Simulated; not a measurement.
# Br_N in AlN (P6_3mc), charge 0, part 2 of 2

Wanted: the geometry of Br_N at charge 0 in AlN (P6_3mc), and the states that it brings. We take a cell of 72 host atoms with 1 N taken out and 1 Br put in.

Plane-wave PAW DFT, r2SCAN; relaxation and single points of a defect supercell.

So far: The starting structure; Geometry, r2SCAN.

## 3. Single point on the relaxed structure

Level of this step: plane-wave PAW DFT, r2SCAN; single point of a neutral defect supercell on the structure relaxed with r2SCAN; PAW set soft_1.

Defect states can disperse in a cell of this size, so the energy is taken again at a 2×2×2 shifted mesh, on the relaxed structure. This run also reports how far each state near the gap is spread.

The sampling is now a 2×2×2 shifted mesh.

File q0.point/input.yaml:

```yaml
crystal:
  checkpoint: "../q0.relax.run"
  host: checkpoint
basis:
  ecutwfc: 500
  xc_grid: 2
hamiltonian:
  xc: r2scan
  pseudopotentials: { kind: paw, paw: { folder: soft_1 } }
kpoints:
  mp_grid: { grid: [2, 2, 2], shift: [0.5, 0.5, 0.5] }
scf:
  occupations: { method: fermi_dirac, width: 0.01 }
  max_iter: 80
output:
  forces: true
  eigenvalues: true
  charged_corrections:
    epsilon: [4.49, 4.49, 4.72]
    static_epsilon: [8.15, 8.15, 9.65]
    defect_position: [0.555556, 0.444444, 0.440398]
  eigenstates: { localisation: true }
  populations: true
  band_densities: [{ bands: [v1, v1] }, { bands: [c1, c1] }]
  write_density: true
  write_potential: true
  volumetric_format: npy
  elf: true
checkpoint:
  read: "../q0.relax.run"
  write: "../q0.point.run"
  compress: false
  write_wavefunctions: false
  write_every: 100000
```

Command:

```sh
$ dft run input.yaml --threads 4 --pin off --max-ram 7536MiB --backend cpu --events-out ev --progress --plain --runs-dir out
```

Numbers of over 12 decimals in the logs are rounded to 6 here.

What it wrote:

```text
[...]
crystal.checkpoint: the structure is that of <dir>, a `relax` run, at its step 19: its result, under r2scan at a charge of 0 e; 72 atoms read, 0 with a starting moment; crystal.structure_sha256 for this input is
[...]
Crystal: 72 atoms, lattice volume = 748.907 Å³
Basis set: ecut = 500 eV, 18913 PW (Γ), exchange–correlation on 144×144×150 points (8 copies of the dense FFT grid, shifted against one another)
Bands: 217, of which v1, the nominal top of the filled ones, is band 145 counted from 1 (144 counted from 0)
Symmetry: 1 space group operations
[...]
k-points: 4 of 8 (time reversal used)
[...]
SCF iter   6: F=-35823.959229 eV  HF=-35823.959229 eV  |F-HF|=1.43e-8  |Δ(HF+E_count)|=   2.92e-7  Δρ=3.27e-6  dr2=5.74e-8  dr2_τ=7.58e-9  ethr=3.45e-11  ⟨swp⟩=11.0  Hψ=6120  notcnv=0
SCF 1 converged in 6 iterations: F = -35823.959229 eV  dr2 = 5.74e-8
[...]
SCF converged after 6 iterations
Free energy (F): -35823.959229 eV
[...]
Internal energy: -35823.959229 eV  (E = F + TS)
E sigma→0 (E₀):  -35823.959229 eV
Fermi energy:    11.875975 eV
[...]
--- Forces (eV/Å), atoms counted from 1 ---
  atom   1  Al     0.01853112    -0.01349159    -0.02055891
  atom   2  Al    -0.00494871    -0.00273129    -0.02084318
  atom   3  N      0.06440553    -0.04404395     0.04176928
  [... 7 atoms left out ...]
  atom  11  N     -0.00316101     0.04301064     0.07198556
  [... 14 atoms left out ...]
  atom  26  Al    -0.02668449     0.01141701    -0.00637263
  [... 5 atoms left out ...]
  atom  32  N     -0.03497762     0.03410842     0.01476843
  atom  33  Al     0.03283434    -0.02949442    -0.02496254
  atom  34  Al     0.03905175    -0.01977655    -0.02237387
  atom  35  Br    -0.03186628     0.01764477    -0.01220783
  [... 7 atoms left out ...]
  atom  43  N     -0.02974488    -0.00397825     0.07130883
  [... 14 atoms left out ...]
  atom  58  Al    -0.02228885     0.01679359     0.00018153
  [... 8 atoms left out ...]
  atom  67  N      0.05875651    -0.03594371     0.03581809
  [... 5 atoms left out ...]
  max |Σ_I F_I| component: 6.07e-2 eV/Å
--- Band table (eV) ---
[...]
[... further k-points left out ...]
--- Löwdin populations: 72 sites ---
  site symbol       q [e]
     0     Al      1.8528
     1     Al      1.8596
     2      N      6.0775
  [... 7 atoms left out ...]
    10      N      6.0878
  [... 14 atoms left out ...]
    25     Al      1.9436
  [... 5 atoms left out ...]
    31      N      6.0706
    32     Al      1.9411
    33     Al      2.3075
    34     Br      6.7832
  [... 7 atoms left out ...]
    42      N      6.0877
  [... 14 atoms left out ...]
    57     Al      1.9438
  [... 8 atoms left out ...]
    66      N      6.0775
  [... 5 atoms left out ...]
  spilling = 0.008828 (of n_electrons = 290.000000)
--- Band densities, each state counted as filled ---
  window                                       electrons  max residual (eV)  cut levels
  bands: [v1, v1]                               2.000000             1.7e-9           0
  bands: [c1, c1]                               2.000000             9.0e-5           0
```

The job ended after 74 s (4 threads of Arm Neoverse V2, shared host; peak memory 3.9 GiB; 4.9 min of CPU time).

The column dr2 measures how far the density is from self-consistency, as an energy; F and HF (Harris–Foulkes) agree once it is small.

Under r2SCAN at a 2×2×2 shifted mesh the largest force component on this structure is 0.07 eV/Å.

States next to the filling edge at the first k-point, on the run's own zero (eigenstates.tsv). The participation number counts the atoms that a state is spread over, of 72; bands count from 0.

```tsv
spin	band	energy (eV)	occupation	participation	largest share on	share
both	139	6.661	2.00	33.2	N19	0.08
both	140	6.741	2.00	32.0	N11	0.09
both	141	6.842	2.00	32.7	N16	0.07
both	142	6.934	2.00	31.7	N48	0.06
both	143	7.015	2.00	13.6	N43	0.17
both	144	11.223	2.00	9.3	Al34	0.23
both	145	12.751	0.00	37.0	Al58	0.08
both	146	12.959	0.00	60.6	Al26	0.03
both	147	13.067	0.00	51.5	Al58	0.06
both	148	13.120	0.00	60.2	Al26	0.04
both	149	13.321	0.00	52.0	Br35	0.07
```

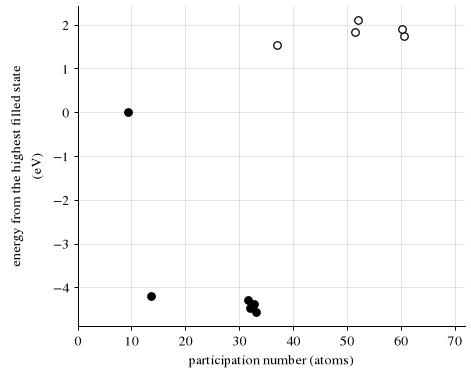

States next to the filling edge at the first k-point: energy against spread. Filled marks are occupied, open marks empty.

Under r2SCAN at the first k-point of a 2×2×2 shifted mesh, the highest filled state is spread over 9 of 72 atoms, and the lowest empty one, 1.53 eV above it, is spread over 37 of 72 atoms.

Löwdin populations of the atoms near the centre, and their excess over far atoms of the same element, which can also hold differences between inequivalent host sites (the log counts sites from 0):

```tsv
atom	distance from the centre (Å)	electrons	excess
Br35	0.07	6.783	-
Al26	2.31	1.944	0.060
Al58	2.31	1.944	0.060
Al33	2.49	1.941	0.057
Al34	2.53	2.307	0.424
N11	3.10	6.088	0.016
N43	3.10	6.088	0.016
N3	3.12	6.077	0.005
```

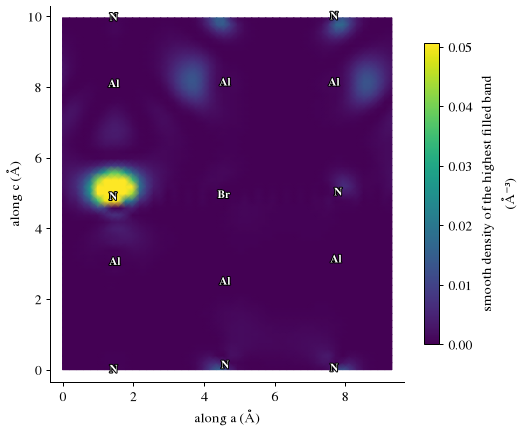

Smooth density of the highest filled band in the ac plane at fractional y = 0.444, through the centre, with atoms of Al and N and Br within 0.45 Å of it.

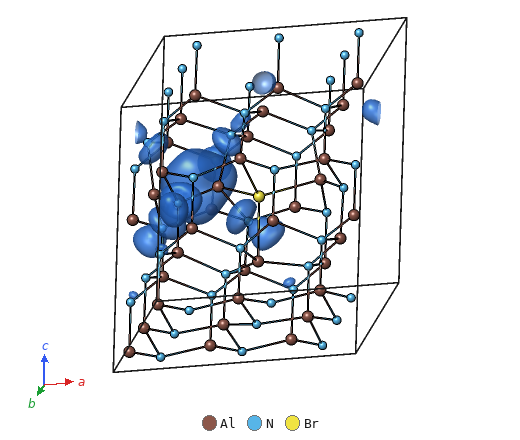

Surface of smooth density of the highest filled band = 0.02 Å⁻³, which holds about 70 % of the integral of its size.

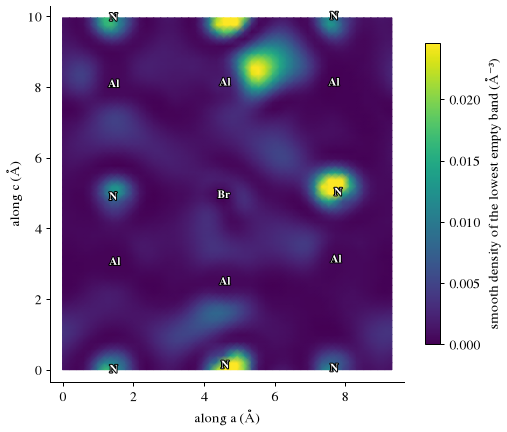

Smooth density of the lowest empty band in the ac plane at fractional y = 0.444, through the centre, with atoms of Al and N and Br within 0.45 Å of it.

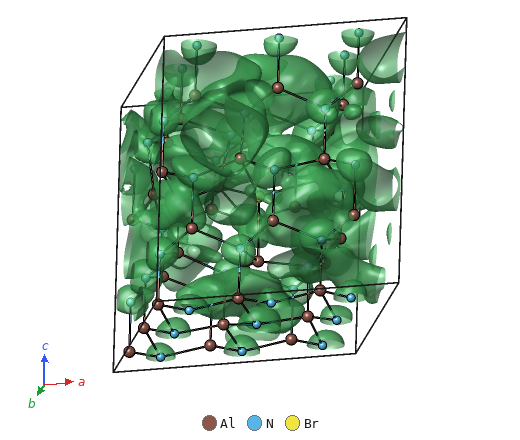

Surface of smooth density of the lowest empty band = 0.0027 Å⁻³, which holds about 70 % of the integral of its size.

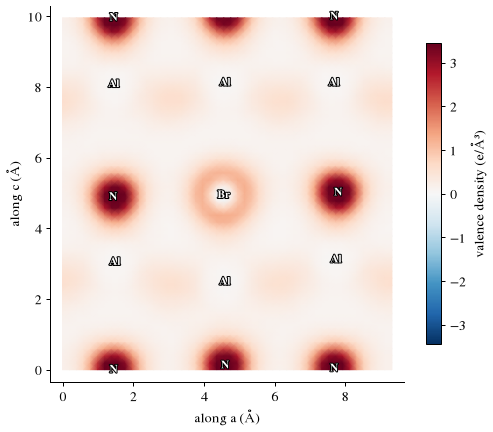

Valence density in the ac plane at fractional y = 0.444, through the centre, with atoms of Al and N and Br within 0.45 Å of it. It is the smooth field of the valence electrons, not physical close to the nuclei.

From the caveats of place-levels on the r2SCAN run of this state at a 2×2×2 shifted mesh, each cut to its opening words:

- charge 0: its alignment with the host at atomic sites is doubtful: the mean over the far sites moves by +0.0947 eV from their farther parts to their nearer, more than [...]

## 4. Outcome

| Item | Value |
| --- | --- |
| charge | 0 |
| total moment | none, the run has no spin polarisation |
| energy gained in the first finished relaxation of this state as set up | 13.17 eV, from the randomly displaced start |
| largest displacement from the ideal sites | 0.65 Å |
| neighbours of Br35 | Al 2.35, Al 2.35, Al 2.45, Al 2.50, N 3.05, N 3.05, N 3.10 Å |
| move of Br35 off its site | 0.07 Å |
| highest filled state at the first k-point | spread over 9 of 72 atoms |
| lowest empty state at the first k-point | 1.53 eV above it, spread over 37 of 72 atoms |

**Reading.** At charge 0 the cell relaxes by 13.17 eV from its start (a figure that depends in part on that start) in its first finished relaxation; after the last one (r2SCAN) atoms stand up to 0.65 Å from the ideal sites; at the first k-point the highest filled state is spread over 9 of 72 atoms and the lowest empty one lies 1.53 eV above it. place-levels (r2SCAN) holds charge 0 at 0 μB, and puts (+1/0) at 3.61 eV (no change of the lowest state) and (0/−1) at 5.25 eV above the valence top, with a gap of 4.88 eV. The energy fell by 13.173 eV from the randomly displaced start; against the sites as typed, Al34 ends farthest off, by 0.65 Å, once the mean shift is taken out. What this leaves open: r2SCAN makes the gap too small and tends to spread out bound carriers.

[Logs are printed without paths, hosts, clocks, repeated set-up lines and the standing remarks that a program may print on its own settings, such as how far it seeks lower states.]

[Hosts, paths, dates, database ids (printed as entryN), source tags and the programs' standing remarks are cut or masked in the printed files.]

[A defect's name tells the site on which it was built; relaxed atoms can leave that site.]

[For some hosts the program warned that the k-mesh of the response run may be too coarse for force constants and the static dielectric constant; such warnings are not shown here.]
